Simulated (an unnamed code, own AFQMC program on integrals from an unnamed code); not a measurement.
**CHN+ (quartet): AFQMC on the coupled-cluster ladder, cc-pVDZ**

Aim: compute CHN+ (quartet) with auxiliary-field quantum Monte Carlo on the same integrals as coupled cluster, and set the energies side by side.

The runs use the unnamed code, Gaussian basis, and an in-house AFQMC program on its integrals; all values are calculated; cc-pVDZ, frozen cores.

To be run: PBE (unrestricted); r2SCAN (unrestricted); PBE0 (unrestricted); B3LYP (unrestricted); wB97M-V (unrestricted); B2PLYP (unrestricted); CCSD(T) on UHF; CCSDT(Q) on UHF; CCSDTQ on UHF; CCSD(T) on UHF; CCSD(T) on UHF; PBE (unrestricted); r2SCAN (unrestricted); PBE0 (unrestricted); B3LYP (unrestricted); wB97M-V (unrestricted); B2PLYP (unrestricted); Phaseless AFQMC, CISD trial on UHF; Phaseless AFQMC, CID trial on UHF; Phaseless AFQMC, single-determinant trial on UHF.

2 further runs of the same task are left out: 2 that didn't finish.

## Step 1: What is computed

The geometry is a PBE0/def2-TZVP stationary point (not a proven minimum) of the parent state, kept for this charge and spin.

3 atoms, charge 1, spin multiplicity 4.

Atoms are counted from 1 here; the program's logs count them from 0.

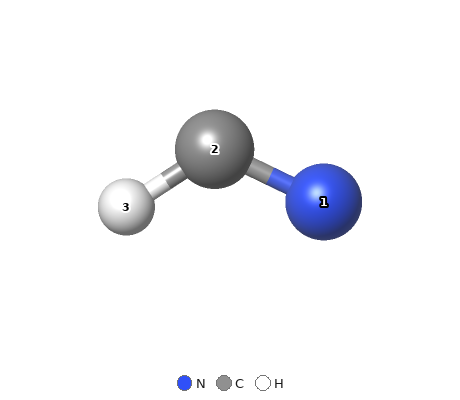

The geometry (nitrogen blue, carbon grey, hydrogen white); atoms are numbered from 1 in the order of the file.

## Step 2: PBE (unrestricted)

Input file in.yaml:

```yaml
crystal:
  periodic: [false, false, false]
  atoms:
    - {symbol: N, position_ang: [0.000000, 0.079164, 0.632274]}
    - {symbol: C, position_ang: [0.000000, -0.149608, -0.623475]}
    - {symbol: H, position_ang: [0.000000, 0.682652, -1.356932]}
basis:
  gaussian: {orbitals: cc-pVDZ}
total_charge: 1
magnetization: {spin_polarized: true, initial_magnetization: 3}
hamiltonian: {xc: {name: PBE}}
output: {orbitals: {seedname: orbitals}}
```

Started as:

```
> dft run in.yaml --threads 1 --pin off --events-out ev --progress --plain --max-ram 8192MiB --backend cpu
```

The log of the run:

```text
Functional definition: PBE
  name "PBE"
  cite "Perdew, Burke & Ernzerhof, Phys. Rev. Lett. 77, 3865 (1996) doi:10.1103/PhysRevLett.77.3865"
  parent pbe
  parameter kappa = 0.804
  parameter beta = 0.06672455060314922
  exchange = pbe_x(kappa = kappa, mu = beta*pi^2/3)
  correlation = pbe_c(beta = beta)
313 factors; integrals over basis functions are off by at most 1.3e-3 eV
mean field evaluation 1: about -2518.7411 eV, gradient 2.4e1 eV
mean field evaluation 2: about -2513.8960 eV, gradient 3.7e1 eV
mean field evaluation 4: about -2521.6409 eV, gradient 1.2e0 eV
mean field evaluation 8: about -2521.6511 eV, gradient 6.4e-2 eV
mean field evaluation 16: about -2521.6512 eV, gradient 2.5e-5 eV
mean field evaluation 32: about -2518.1649 eV, gradient 3.4e-2 eV
mean field evaluation 64: about -2521.6512 eV, gradient 8.3e-6 eV
mean field -2521.65116410 eV, -92.6689710440 hartree, gradient 8.3e-6 eV, S^2 3.752780; 7 other end points of the search recorded, 0 dependent functions left out
reference -2521.65118011 eV, -92.6689716323 hartree; 8, 5 occupied and 25, 28 virtual orbitals, 313 factors
Total energy: -2521.65118011 eV, -92.6689716323 hartree
```

Run time: 1.3 s. Hardware: 1 thread of AMD EPYC 7R13 (Zen 3), shared host; peak memory 1.6 GiB.

From the report: ⟨S²⟩ of the determinant 3.753 (pure quartet: 3.75).

## Step 3: r2SCAN (unrestricted)

Changes to in.yaml since step 2:

```diff
@@ -10,3 +10,2 @@
 magnetization: {spin_polarized: true, initial_magnetization: 3}
-hamiltonian: {xc: {name: PBE}}
-output: {orbitals: {seedname: orbitals}}
+hamiltonian: {xc: {name: r2SCAN}}
```

Launched as before.

The log of the run:

```text
Functional definition: r2SCAN
  name "r2SCAN"
  cite "Furness, Kaplan, Ning, Perdew & Sun, J. Phys. Chem. Lett. 11, 8208 (2020) doi:10.1021/acs.jpclett.0c02405"
  cite "Furness, Kaplan, Ning, Perdew & Sun, J. Phys. Chem. Lett. 11, 9248 (2020) doi:10.1021/acs.jpclett.0c03077"
  parent r2scan
  parameter k0 = 0.174
  parameter k1 = 0.065
  parameter a1 = 4.9479
  exchange = r2scan_x(k0 = k0, k1 = k1, a1 = a1)
  correlation = r2scan_c
313 factors; integrals over basis functions are off by at most 1.3e-3 eV
mean field evaluation 1: about -2521.3208 eV, gradient 2.1e1 eV
mean field evaluation 2: about -2520.2371 eV, gradient 2.5e1 eV
mean field evaluation 4: about -2523.5294 eV, gradient 8.0e-1 eV
mean field evaluation 8: about -2523.5356 eV, gradient 5.0e-2 eV
mean field evaluation 16: about -2523.5357 eV, gradient 5.8e-5 eV
mean field -2523.53566670 eV, -92.7382252372 hartree, gradient 9.0e-6 eV, S^2 3.755206; 1 other end points of the search recorded, 0 dependent functions left out
reference -2523.53567158 eV, -92.7382254166 hartree; 8, 5 occupied and 25, 28 virtual orbitals, 313 factors
Total energy: -2523.53567158 eV, -92.7382254166 hartree
```

It took 1.4 s on 1 thread of AMD EPYC 7R13 (Zen 3), shared host; peak memory 1.6 GiB.

From the report: ⟨S²⟩ of the determinant 3.755 (pure quartet: 3.75).

## Step 4: PBE0 (unrestricted)

Changes to in.yaml since step 3:

```diff
@@ -10,2 +10,3 @@
 magnetization: {spin_polarized: true, initial_magnetization: 3}
-hamiltonian: {xc: {name: r2SCAN}}
+hamiltonian: {xc: {name: PBE0}}
+output: {orbitals: {seedname: orbitals}}
```

Launched as before.

The log of the run:

```text
Functional definition: PBE0
  name "PBE0"
  cite "Adamo & Barone, J. Chem. Phys. 110, 6158 (1999) doi:10.1063/1.478522"
  cite "Perdew, Burke & Ernzerhof, Phys. Rev. Lett. 77, 3865 (1996) doi:10.1103/PhysRevLett.77.3865"
  parent pbe
  parameter a = 0.25
  parameter kappa = 0.804
  parameter beta = 0.06672455060314922
  exchange = (1 - a)*pbe_x(kappa = kappa, mu = beta*pi^2/3) + a*exact_x
  correlation = pbe_c(beta = beta)
313 factors; integrals over basis functions are off by at most 1.3e-3 eV
mean field evaluation 1: about -2520.1981 eV, gradient 1.9e1 eV
mean field evaluation 2: about -2520.4921 eV, gradient 1.7e1 eV
mean field evaluation 4: about -2521.9738 eV, gradient 5.6e-1 eV
mean field evaluation 8: about -2521.9852 eV, gradient 4.4e-2 eV
mean field evaluation 16: about -2521.9853 eV, gradient 3.2e-5 eV
mean field -2521.98527210 eV, -92.6812492865 hartree, gradient 9.0e-6 eV, S^2 3.753378; 1 other end points of the search recorded, 0 dependent functions left out
reference -2521.98528398 eV, -92.6812497233 hartree; 8, 5 occupied and 25, 28 virtual orbitals, 313 factors
Total energy: -2521.98528398 eV, -92.6812497233 hartree
```

Run time: 0.55 s. Hardware: 1 thread of AMD EPYC 7R13 (Zen 3), shared host; peak memory 1.6 GiB.

From the report: ⟨S²⟩ of the determinant 3.753 (pure quartet: 3.75).

## Step 5: B3LYP (unrestricted)

Changes to in.yaml since step 4:

```diff
@@ -10,3 +10,2 @@
 magnetization: {spin_polarized: true, initial_magnetization: 3}
-hamiltonian: {xc: {name: PBE0}}
-output: {orbitals: {seedname: orbitals}}
+hamiltonian: {xc: {name: B3LYP}}
```

Launched as before.

The log of the run, cut to the lines that bear on the results:

```text
Functional definition: B3LYP
  name "B3LYP"
  cite "Stephens, Devlin, Chabalowski & Frisch, J. Phys. Chem. 98, 11623 (1994) doi:10.1021/j100096a001"
  cite "Becke, Phys. Rev. A 38, 3098 (1988) doi:10.1103/PhysRevA.38.3098"
  cite "Lee, Yang & Parr, Phys. Rev. B 37, 785 (1988) doi:10.1103/PhysRevB.37.785"
  cite "Vosko, Wilk & Nusair, Can. J. Phys. 58, 1200 (1980) doi:10.1139/p80-159"
[...]
313 factors; integrals over basis functions are off by at most 1.3e-3 eV
[...]
mean field -2524.90134062 eV, -92.7884128280 hartree, gradient 1.8e-5 eV, S^2 3.752919; 1 other end points of the search recorded, 0 dependent functions left out
reference -2524.90145901 eV, -92.7884171788 hartree; 8, 5 occupied and 25, 28 virtual orbitals, 313 factors
Total energy: -2524.90145901 eV, -92.7884171788 hartree
```

It took 0.54 s on 1 thread of AMD EPYC 7R13 (Zen 3), shared host; peak memory 1.6 GiB.

From the report: ⟨S²⟩ of the determinant 3.753 (pure quartet: 3.75).

## Step 6: wB97M-V (unrestricted)

Changes to in.yaml since step 5:

```diff
@@ -10,2 +10,3 @@
 magnetization: {spin_polarized: true, initial_magnetization: 3}
-hamiltonian: {xc: {name: B3LYP}}
+hamiltonian: {xc: {name: wB97M-V}}
+output: {orbitals: {seedname: orbitals}}
```

The command is unchanged.

The log of the run, cut to the lines that bear on the results:

```text
Functional definition: wB97M-V
  name "wB97M-V"
  cite "Mardirossian & Head-Gordon, J. Chem. Phys. 144, 214110 (2016) doi:10.1063/1.4952647"
  cite "Becke, J. Chem. Phys. 107, 8554 (1997) doi:10.1063/1.475007"
  cite "Vydrov & Van Voorhis, J. Chem. Phys. 133, 244103 (2010) doi:10.1063/1.3521275"
  # Of w^i u^j: cxij and so on, Table III.
[...]
  gx(w, u) = 1 - cx + cx01*u + cx10*w
  gss(w, u) = css00 + css04*u^4 + css10*w + css20*w^2 + css43*w^4*u^3
  gos(w, u) = cos00 + cos10*w + (cos20 + cos21*u)*w^2 + (cos60 + cos61*u)*w^6
[...]
      + integral(e_c_pw_mod_opposite_spin*gos(b97_w_opposite, b97_u_opposite)) + vv10(b, c)
313 factors; integrals over basis functions are off by at most 1.3e-3 eV
89 factors; integrals over basis functions are off by at most 6.1e-6 eV
[...]
mean field -2524.10236539 eV, -92.7590510302 hartree, gradient 1.8e-5 eV, S^2 3.752613; 1 other end points of the search recorded, 0 dependent functions left out
reference -2524.10238321 eV, -92.7590516850 hartree; 8, 5 occupied and 25, 28 virtual orbitals, 313 factors
Total energy: -2524.10238321 eV, -92.7590516850 hartree
```

Run time: 1.5 s. Hardware: 1 thread of AMD EPYC 7R13 (Zen 3), shared host; peak memory 1.6 GiB.

From the report: ⟨S²⟩ of the determinant 3.753 (pure quartet: 3.75).

## Step 7: B2PLYP (unrestricted)

Changes to in.yaml since step 6:

```diff
@@ -10,3 +10,3 @@
 magnetization: {spin_polarized: true, initial_magnetization: 3}
-hamiltonian: {xc: {name: wB97M-V}}
-output: {orbitals: {seedname: orbitals}}
+hamiltonian: {xc: {name: B2PLYP}}
+correlation: {electrons: outside_noble_gas}
```

The command is unchanged.

The log of the run, cut to the lines that bear on the results:

```text
Functional definition: B2PLYP
  name "B2PLYP"
  cite "Grimme, J. Chem. Phys. 124, 034108 (2006) doi:10.1063/1.2148954"
  cite "Becke, Phys. Rev. A 38, 3098 (1988) doi:10.1103/PhysRevA.38.3098"
  cite "Lee, Yang & Parr, Phys. Rev. B 37, 785 (1988) doi:10.1103/PhysRevB.37.785"
[...]
313 factors; integrals over basis functions are off by at most 1.3e-3 eV
[...]
mean field -2520.99328465 eV, -92.6447944201 hartree, gradient 8.1e-6 eV, S^2 3.754348; 2 other end points of the search recorded, 0 dependent functions left out
2 core orbitals not correlated: weight in the atoms' cores, before any rotation towards them, 1.000 or more for the frozen orbitals, at most 0.000 for the correlated occupied ones
reference -2520.99335965 eV, -92.6447971764 hartree; 6, 3 occupied and 25, 28 virtual orbitals, 313 factors
second order -5.57460410 eV of doubles, -0.00000000 eV of singles
Total energy: -2522.49850276 eV, -92.7001101654 hartree
```

It took 0.7 s on 1 thread of AMD EPYC 7R13 (Zen 3), shared host; peak memory 1.6 GiB.

From the report: ⟨S²⟩ of the determinant 3.754 (pure quartet: 3.75).

## Step 8: CCSD(T) on UHF

Changes to in.yaml since step 7:

```diff
@@ -10,3 +10,2 @@
 magnetization: {spin_polarized: true, initial_magnetization: 3}
-hamiltonian: {xc: {name: B2PLYP}}
-correlation: {electrons: outside_noble_gas}
+correlation: {method: ccsd_t, electrons: outside_noble_gas, hamiltonian_folder: ham}
```

Started as:

```
> dft run in.yaml --threads 1 --pin off --events-out ev --progress --plain --max-ram 24576MiB --backend cuda --devices 0, --max-vram 18GiB
```

The log of the run, cut to the lines that bear on the results:

```text
Functional definition: HF
  name "HF"
  cite "Fock, Z. Phys. 61, 126 (1930) doi:10.1007/BF01340294"
  parent pbe
[...]
313 factors; integrals over basis functions are off by at most 1.3e-3 eV
[...]
mean field -2513.01893255 eV, -92.3517423856 hartree, gradient 2.1e-6 eV, S^2 3.757618; 7 other end points of the search recorded, 0 dependent functions left out
determinant -2513.01893255 eV, -92.3517423856 hartree, with singles and doubles -2518.37347865 eV, -92.5485183256 hartree
determinant -2511.91245453 eV, -92.3110800686 hartree, with singles and doubles -2517.64000730 eV, -92.5215637505 hartree
determinant -2511.22546786 eV, -92.2858337740 hartree, with singles and doubles -2516.73215637 eV, -92.4882008443 hartree
determinant -2510.65768236 eV, -92.2649680419 hartree, with singles and doubles -2516.32826099 eV, -92.4733579627 hartree
2 core orbitals not correlated: weight in the atoms' cores, before any rotation towards them, 1.000 or more for the frozen orbitals, at most 0.000 for the correlated occupied ones
reference -2513.01893255 eV, -92.3517423856 hartree; 6, 3 occupied and 25, 28 virtual orbitals, 313 factors
second order -4.45544318 eV of doubles, -0.00000000 eV of singles
cycle   1  -5.35556210 eV  change   -1.0e-3 eV  update   4.6e-3
[...]
cycle   9  -5.36402900 eV  change    6.5e-6 eV  update   7.0e-6
perturbative correction -0.13197799 eV, -0.0048501017 hartree
Total energy: -2518.51493954 eV, -92.5537169173 hartree
```

Run time: 11 s. Hardware: 1 × NVIDIA H100 80GB HBM3 with 1 thread of AMD EPYC 7R13 (Zen 3), shared host; peak host memory 1.6 GiB.

From the report: ⟨S²⟩ of the determinant 3.758 (pure quartet: 3.75); correlation -5.4960 eV; T1 0.032; largest double amplitude 0.04.

This run also writes the integrals to the folder ham.

## Step 9: CCSDT(Q) on UHF

Changes to in.yaml since step 8:

```diff
@@ -10,2 +10,2 @@
 magnetization: {spin_polarized: true, initial_magnetization: 3}
-correlation: {method: ccsd_t, electrons: outside_noble_gas, hamiltonian_folder: ham}
+correlation: {method: ccsdt_q, electrons: outside_noble_gas}
```

The command is unchanged.

The log of the run, cut to the lines that bear on the results:

```text
Functional definition: HF
  name "HF"
  cite "Fock, Z. Phys. 61, 126 (1930) doi:10.1007/BF01340294"
  parent pbe
[...]
594 factors; integrals over basis functions are off by at most 1.5e-7 eV
[...]
mean field -2513.01896103 eV, -92.3517434324 hartree, gradient 2.1e-6 eV, S^2 3.757618; 7 other end points of the search recorded, 0 dependent functions left out
determinant -2513.01896103 eV, -92.3517434324 hartree, with singles and doubles -2518.37349950 eV, -92.5485190918 hartree
determinant -2511.91247988 eV, -92.3110810002 hartree, with singles and doubles -2517.64002544 eV, -92.5215644173 hartree
determinant -2511.22550001 eV, -92.2858349554 hartree, with singles and doubles -2516.73218041 eV, -92.4882017277 hartree
determinant -2510.65771099 eV, -92.2649690938 hartree, with singles and doubles -2516.32828393 eV, -92.4733588057 hartree
2 core orbitals not correlated: weight in the atoms' cores, before any rotation towards them, 1.000 or more for the frozen orbitals, at most 0.000 for the correlated occupied ones
reference -2513.01896103 eV, -92.3517434324 hartree; 6, 3 occupied and 25, 28 virtual orbitals, 594 factors
second order -4.45544580 eV of doubles, -0.00000000 eV of singles
cycle   1  -5.07369508 eV  change   -6.2e-1 eV  update   6.2e-2
[...]
cycle  21  -5.52718469 eV  change    3.2e-7 eV  update   8.8e-7
perturbative correction -0.00811500 eV, -0.0002982207 hartree
Total energy: -2518.55426072 eV, -92.5551619441 hartree
```

It took 16 s on 1 × NVIDIA H100 80GB HBM3 with 1 thread of AMD EPYC 7R13 (Zen 3), shared host; peak host memory 1.6 GiB.

From the report: ⟨S²⟩ of the determinant 3.758 (pure quartet: 3.75); correlation -5.5353 eV; T1 0.036; largest double amplitude 0.05.

## Step 10: CCSDTQ on UHF

Changes to in.yaml since step 9:

```diff
@@ -10,2 +10,2 @@
 magnetization: {spin_polarized: true, initial_magnetization: 3}
-correlation: {method: ccsdt_q, electrons: outside_noble_gas}
+correlation: {method: ccsdtq, electrons: outside_noble_gas}
```

Launched as before.

The log of the run, cut to the lines that bear on the results:

```text
Functional definition: HF
  name "HF"
  cite "Fock, Z. Phys. 61, 126 (1930) doi:10.1007/BF01340294"
  parent pbe
[...]
594 factors; integrals over basis functions are off by at most 1.5e-7 eV
[...]
mean field -2513.01896103 eV, -92.3517434324 hartree, gradient 2.1e-6 eV, S^2 3.757618; 7 other end points of the search recorded, 0 dependent functions left out
determinant -2513.01896103 eV, -92.3517434324 hartree, with singles and doubles -2518.37349950 eV, -92.5485190918 hartree
determinant -2511.91247988 eV, -92.3110810002 hartree, with singles and doubles -2517.64002544 eV, -92.5215644173 hartree
determinant -2511.22550001 eV, -92.2858349554 hartree, with singles and doubles -2516.73218041 eV, -92.4882017277 hartree
determinant -2510.65771099 eV, -92.2649690938 hartree, with singles and doubles -2516.32828393 eV, -92.4733588057 hartree
2 core orbitals not correlated: weight in the atoms' cores, before any rotation towards them, 1.000 or more for the frozen orbitals, at most 0.000 for the correlated occupied ones
reference -2513.01896103 eV, -92.3517434324 hartree; 6, 3 occupied and 25, 28 virtual orbitals, 594 factors
second order -4.45544580 eV of doubles, -0.00000000 eV of singles
cycle   1  -5.07369508 eV  change   -6.2e-1 eV  update   6.2e-2
[...]
cycle  23  -5.53491232 eV  change   -1.1e-7 eV  update   7.8e-7
Total energy: -2518.55387335 eV, -92.5551477085 hartree
```

Run time: 70 s. Hardware: 1 × NVIDIA H100 80GB HBM3 with 1 thread of AMD EPYC 7R13 (Zen 3), shared host; peak host memory 1.6 GiB.

From the report: ⟨S²⟩ of the determinant 3.758 (pure quartet: 3.75); correlation -5.5349 eV; T1 0.036; largest double amplitude 0.06.

## Step 11: CCSD(T) on UHF

Changes to in.yaml since step 10:

```diff
@@ -7,5 +7,5 @@
 basis:
-  gaussian: {orbitals: cc-pVDZ}
+  gaussian: {orbitals: def2-TZVPP}
 total_charge: 1
 magnetization: {spin_polarized: true, initial_magnetization: 3}
-correlation: {method: ccsdtq, electrons: outside_noble_gas}
+correlation: {method: ccsd_t, electrons: outside_noble_gas}
```

Launched as before.

The log of the run, cut to the lines that bear on the results:

```text
Functional definition: HF
  name "HF"
  cite "Fock, Z. Phys. 61, 126 (1930) doi:10.1007/BF01340294"
  parent pbe
[...]
468 factors; integrals over basis functions are off by at most 1.2e-3 eV
[...]
mean field -2513.73480987 eV, -92.3780503919 hartree, gradient 7.2e-6 eV, S^2 3.759069; 7 other end points of the search recorded, 0 dependent functions left out
determinant -2513.73480987 eV, -92.3780503919 hartree, with singles and doubles -2520.31912902 eV, -92.6200196579 hartree
determinant -2512.62934811 eV, -92.3374254217 hartree, with singles and doubles -2519.49483789 eV, -92.5897275175 hartree
determinant -2511.94265350 eV, -92.3121898603 hartree, with singles and doubles -2518.65698651 eV, -92.5589370472 hartree
determinant -2511.37697332 eV, -92.2914014972 hartree, with singles and doubles -2518.27640300 eV, -92.5449508612 hartree
2 core orbitals not correlated: weight in the atoms' cores, before any rotation towards them, 1.000 or more for the frozen orbitals, at most 0.000 for the correlated occupied ones
reference -2513.73480987 eV, -92.3780503919 hartree; 6, 3 occupied and 68, 71 virtual orbitals, 468 factors
second order -5.68354244 eV of doubles, -0.00000000 eV of singles
cycle   1  -6.51485351 eV  change   -6.3e-1 eV  update   1.8e-2
[...]
cycle  11  -6.54540893 eV  change    5.0e-7 eV  update   1.0e-5
perturbative correction -0.21687716 eV, -0.0079700888 hartree
Total energy: -2520.49709596 eV, -92.6265598223 hartree
```

Run time: 18 s. Hardware: 1 × NVIDIA H100 80GB HBM3 with 1 thread of AMD EPYC 7R13 (Zen 3), shared host; peak host memory 1.6 GiB.

From the report: ⟨S²⟩ of the determinant 3.759 (pure quartet: 3.75); correlation -6.7623 eV; T1 0.031; largest double amplitude 0.03.

## Step 12: CCSD(T) on UHF

Changes to in.yaml since step 11:

```diff
@@ -7,3 +7,3 @@
 basis:
-  gaussian: {orbitals: def2-TZVPP}
+  gaussian: {orbitals: "def2-QZVPP.json"}
 total_charge: 1
```

Launched as before.

The log of the run, cut to the lines that bear on the results:

```text
Functional definition: HF
  name "HF"
  cite "Fock, Z. Phys. 61, 126 (1930) doi:10.1007/BF01340294"
  parent pbe
[...]
881 factors; integrals over basis functions are off by at most 1.0e-3 eV
[...]
mean field -2513.84101047 eV, -92.3819531922 hartree, gradient 6.3e-6 eV, S^2 3.759189; 7 other end points of the search recorded, 0 dependent functions left out
determinant -2513.84101047 eV, -92.3819531922 hartree, with singles and doubles -2520.91049073 eV, -92.6417517997 hartree
determinant -2512.73668914 eV, -92.3413701317 hartree, with singles and doubles -2520.05933897 eV, -92.6104725496 hartree
determinant -2512.04904302 eV, -92.3160996029 hartree, with singles and doubles -2519.23808081 eV, -92.5802918688 hartree
determinant -2511.48585076 eV, -92.2954026691 hartree, with singles and doubles -2518.86705091 eV, -92.5666567717 hartree
2 core orbitals not correlated: weight in the atoms' cores, before any rotation towards them, 1.000 or more for the frozen orbitals, at most 0.000 for the correlated occupied ones
reference -2513.84101047 eV, -92.3819531922 hartree; 6, 3 occupied and 136, 139 virtual orbitals, 881 factors
second order -6.15821279 eV of doubles, -0.00000000 eV of singles
cycle   1  -6.90741521 eV  change   -8.3e-1 eV  update   1.9e-2
[...]
cycle  12  -6.94181847 eV  change   -2.9e-6 eV  update   4.6e-6
perturbative correction -0.24384529 eV, -0.0089611493 hartree
Total energy: -2521.02667423 eV, -92.6460214648 hartree
```

It took 21 s on 1 × NVIDIA H100 80GB HBM3 with 1 thread of AMD EPYC 7R13 (Zen 3), shared host; peak host memory 1.6 GiB.

From the report: ⟨S²⟩ of the determinant 3.759 (pure quartet: 3.75); correlation -7.1857 eV; T1 0.030; largest double amplitude 0.04.

[end of part 1 of 2]
